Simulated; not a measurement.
# Ti: 7 runs along one coordinate

System: Ti (Amm2, 3 atoms in the cell).
Method: DFT LDA, scalar-relativistic, plane waves, PAW, PAW set soft_1, no spin polarisation.

The 7 runs differ only in the geometry, by an even scaling of the cell at fixed fractional positions. The structure derives from a Materials Project entry.

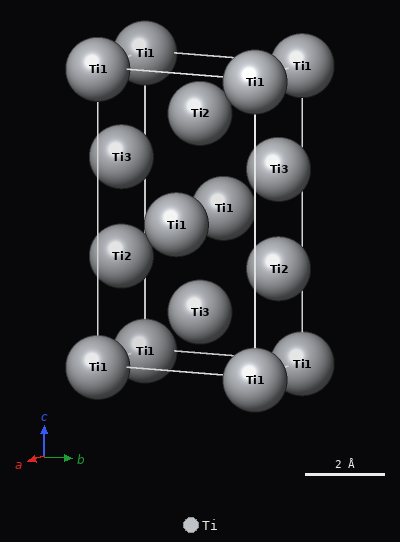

Figure 1. The structure of run 4 (spheres-only view of the cell 2 times as large as that of the calculation, set on its symmetry axes, seen slightly off an axis; atoms are numbered from 1 in the order of the input).

## Input of run 4
```yaml
crystal:
  lattice:
    - [4.4510581778, 0.0, 0.0]
    - [-2.2255290889, 3.8547294557, 0.0]
    - [0.0, 0.0, 2.770439276]
  atoms:
    - { symbol: Ti, position: [-0.0085219989, -0.0170439977, 0.0] }
    - { symbol: Ti, position: [0.3375943328, 0.6751886655, 0.5] }
    - { symbol: Ti, position: [0.6709276661, 0.3418553322, 0.5] }
basis:
  ecutwfc: 520.0
kpoints:
  mp_grid: { grid: [12, 12, 14] }
hamiltonian:
  xc: lda
  pseudopotentials: { kind: paw, paw: { folder: soft_1 } }
scf:
  occupations: { method: gaussian, width: 0.15 }
output:
  forces: true
  stress: true
  eigenvalues: true
```

Command:
```bash
dft run input.yaml --threads 2 --pin off --max-ram 4096MiB --backend cpu --events-out ev --progress --plain --runs-dir out
```

Run 2 differs from it as follows:
```diff
-    - [4.4510581778, 0.0, 0.0]
-    - [-2.2255290889, 3.8547294557, 0.0]
-    - [0.0, 0.0, 2.770439276]
+    - [4.3767255062, 0.0, 0.0]
+    - [-2.1883627531, 3.7903554738, 0.0]
+    - [0.0, 0.0, 2.7241729401]
```

## Results, with one run withheld

```tsv
run	volume per atom (Å³)	free energy per atom, from the lowest run given (meV)	pressure (GPa)
1	14.686	40.20	11.43
2	15.064	?	?
3	15.453	4.74	3.65
4	15.845	0.00	0.29
5	16.243	3.13	−2.76
6	16.652	13.83	−5.56
7	17.063	31.36	−8.06
```

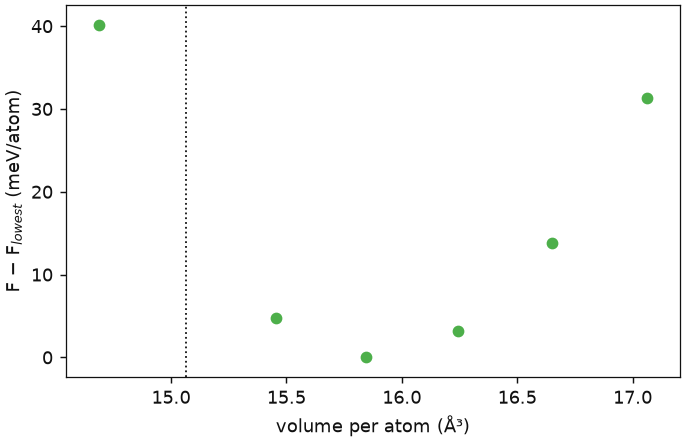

Figure 2. Free energy per atom of the runs given; the dotted line marks run 2.

Fit the runs given and predict run 2.

A cubic polynomial in V^(−2/3) (the Birch–Murnaghan form), fitted to the 6 runs given, misses them by at most 0.01 meV per atom. With x = V^(−2/3) − 0.15777 Å⁻², it reads F = 0.10684 − 575.55 x + 5.689e+05 x² − 8.4179e+05 x³ (meV per atom). At run 2 it gives 18.07 meV per atom, and the run itself gives 18.07. The slope of the fit gives a pressure −dF/dV of 7.39 GPa there, and the run prints 7.39 GPa. The fit has its minimum at 15.881 Å³ per atom, where V d²F/dV² gives 128 GPa. Cell shape and fractional positions are held, so this is the stiffness under even scaling; the relaxed bulk modulus wasn't computed.

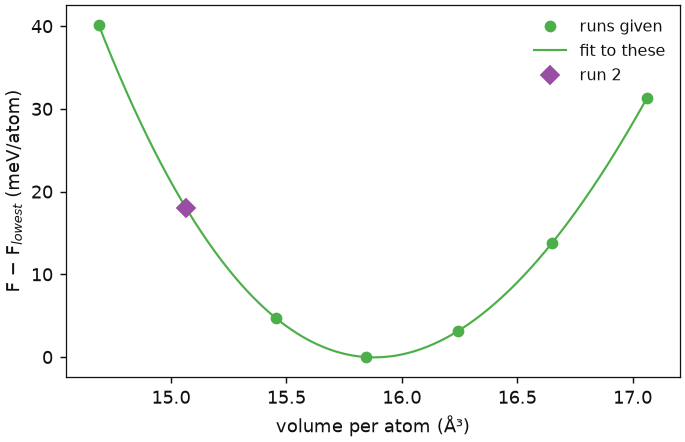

Figure 3. The fit and the withheld run.

## Output, shortened to warnings, some set-up lines, iterations and results (run 2)
```
Warning: [file] the record states the generating functional pbe (its physics header spells it `PBE`), which answers neither for hamiltonian.xc's functional nor for the lda family's — results may be inconsistent (PPs are generated against a specific XC)
Basis set: ecut = 520 eV, 1193 PW (Γ)
Symmetry: 4 space group operations
k-points: 344 of 2016 (time reversal used)
Initial density: superposition of atomic densities (chi_scale 0.1, normalization cell)
[...]
SCF iter   1: F=—  HF=-7351.603064 eV  |F-HF|=—  |Δ(HF+E_count)|=         —  Δρ=6.48e-2  dr2=2.11e0  ethr=3.10e-3  ⟨swp⟩=3.1  Hψ=26297  notcnv=0
SCF iter   2: F=—  HF=-7351.112926 eV  |F-HF|=—  |Δ(HF+E_count)|=   4.90e-1  Δρ=3.42e-2  dr2=6.84e-1  ethr=3.10e-3  ⟨swp⟩=2.0  Hψ=13462  notcnv=0
SCF iter   3: F=—  HF=-7350.945720 eV  |F-HF|=—  |Δ(HF+E_count)|=   1.67e-1  Δρ=4.84e-3  dr2=1.96e-2  ethr=1.90e-3  ⟨swp⟩=2.1  Hψ=10884  notcnv=0
SCF iter   4: F=—  HF=-7350.945329 eV  |F-HF|=—  |Δ(HF+E_count)|=   3.92e-4  Δρ=1.94e-3  dr2=3.67e-3  ethr=5.44e-5  ⟨swp⟩=2.4  Hψ=12060  notcnv=0
SCF iter   5: F=—  HF=-7350.944529 eV  |F-HF|=—  |Δ(HF+E_count)|=   8.00e-4  Δρ=6.45e-4  dr2=3.89e-4  ethr=1.02e-5  ⟨swp⟩=2.0  Hψ=12311  notcnv=0
SCF iter   6: F=—  HF=-7350.944463 eV  |F-HF|=—  |Δ(HF+E_count)|=   6.57e-5  Δρ=1.63e-4  dr2=1.65e-5  ethr=1.08e-6  ⟨swp⟩=2.0  Hψ=9881  notcnv=0
SCF iter   7: F=—  HF=-7350.944463 eV  |F-HF|=—  |Δ(HF+E_count)|=   2.13e-7  Δρ=4.91e-5  dr2=1.94e-6  ethr=4.60e-8  ⟨swp⟩=2.0  Hψ=9674  notcnv=0
SCF iter   8: F=—  HF=-7350.944463 eV  |F-HF|=—  |Δ(HF+E_count)|=   8.79e-8  Δρ=1.27e-5  dr2=1.11e-7  ethr=5.39e-9  ⟨swp⟩=2.0  Hψ=9648  notcnv=0
SCF iter   9: F=-7350.944463 eV  HF=-7350.944463 eV  |F-HF|=7.38e-9  |Δ(HF+E_count)|=   2.48e-8  Δρ=3.91e-6  dr2=8.41e-9  ethr=2.78e-10  ⟨swp⟩=4.2  Hψ=23553  notcnv=0
SCF 1 converged in 9 iterations: F = -7350.944463 eV  dr2 = 8.41e-9
SCF converged after 9 iterations
Free energy (F): -7350.944463 eV
Harris-Foulkes:  -7350.944463 eV  (|F-HF|=7.38e-9)
Internal energy: -7350.913090 eV  (E = F + TS)
E sigma→0 (E₀):  -7350.928776 eV
Entropy (-TS):   -0.031372 eV (-10.457 meV/atom)
Fermi energy:    15.199476 eV
--- Per-component energies (eV) ---
  E_band       = -390.973200
  E_kinetic    = 854.671452
  E_local      = -2410.859388  (includes V_loc(G=0)·N_el)
  E_nonlocal   = 197.056818
  E_hartree    = 968.460046
  E_xc         = -348.778808
  E_vxc        = -439.575400  (∫ρ·V_xc dr)
  E_paw        = -2984.240732  (= ΣΔE_a)
  E_vpaw       = -529.185057  (= ΣTr[D̂ρ^β])
  E_aug_tail   = -0.000078  (compensation charges beyond the density's cutoff)
  E_ewald      = -3628.200252
  E_core_change = 0.977852  (= ΣΔE_core)
  E_smearing   = -0.031372  (= −TS)
  E_closure    = 0.000000  (closes the sum)
  Σ components = -7350.944463   (vs F -7350.944463, Δ=0.00e0)
--- Forces (eV/Å), atoms counted from 1 ---
  atom   1  Ti     0.00000000     0.46986976     0.00000000
  atom   2  Ti     0.00000000    -0.18892764    -0.00000000
  atom   3  Ti     0.00000000    -0.28092589    -0.00000000
  max |Σ_I F_I| component: 1.62e-5 eV/Å
--- Stress (GPa, compression-positive) ---
        7.270723      -0.000000       0.000000
       -0.000000       7.584252       0.000000
        0.000000       0.000000       7.303215
  P = ⅓ Tr σ = 7.3861 GPa (73.861 kbar)
```

Warnings of the run: the PAW datasets were made with another functional.

Timing: 7 timed runs behind this (LDA single point; inputs of 3 atoms) took 43 to 47 s of wall time each (median 45 s), on 2 threads of Arm Neoverse N1. The hosts were shared with other jobs. The program was a development build.
